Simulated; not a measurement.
# Electron bands of HgS

HgS, trigonal, space group P3₂21 (No. 154), with a = 4.463 Å and c = 9.763 Å. These bands were computed with PBE (a plane-wave cutoff of 420 eV and 6 × 6 × 2 k-points). Dots are the computed points. Zero is the top of the valence band.

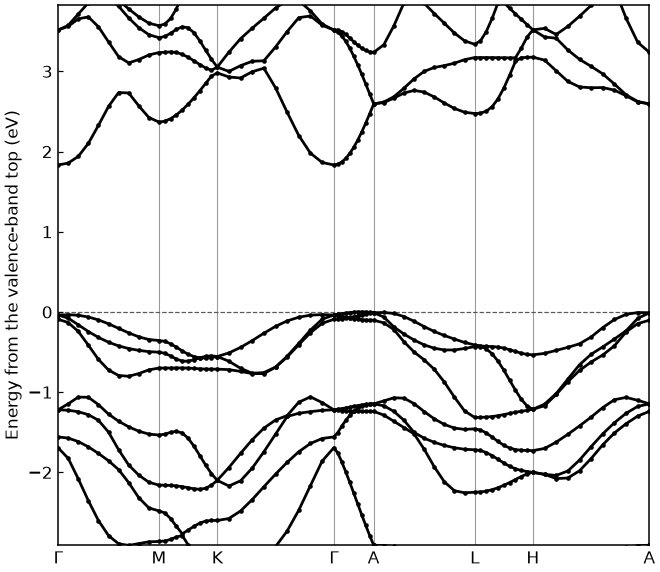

On the lines shown, the highest filled state is between A and Γ (about 30 % of the way from A), the lowest empty one at Γ. That makes an indirect gap of 1.83 eV. Vertical transitions start at 1.87 eV, at Γ. Another maximum, between A and H (about 10 % of the way from A), lies only 8 meV lower. PBE as a rule gives too small a gap, so the measured one is probably larger. Spin–orbit coupling is left out; with Hg in the crystal it would split and shift some of these bands, gaps included. The run says nothing on whether this crystal structure is the stable one.

```
point  highest filled (eV)  lowest empty (eV)  difference (eV)
    Γ                −0.04               1.83             1.87
    M                −0.36               2.37             2.72
    K                −0.56               2.98             3.54
    A                −0.01               2.59             2.60
    L                −0.41               2.47             2.89
    H                −0.54               3.18             3.71
```

Measured cost: 5.8 s on 1 × NVIDIA H100 80GB HBM3 (shared by up to 3 runs) with 3 threads of AMD EPYC 7R13 (Zen 3), shared host (SCF and bands, PBE, HgS, 6 atoms, k-mesh 6×6×2, cutoff 420 eV).
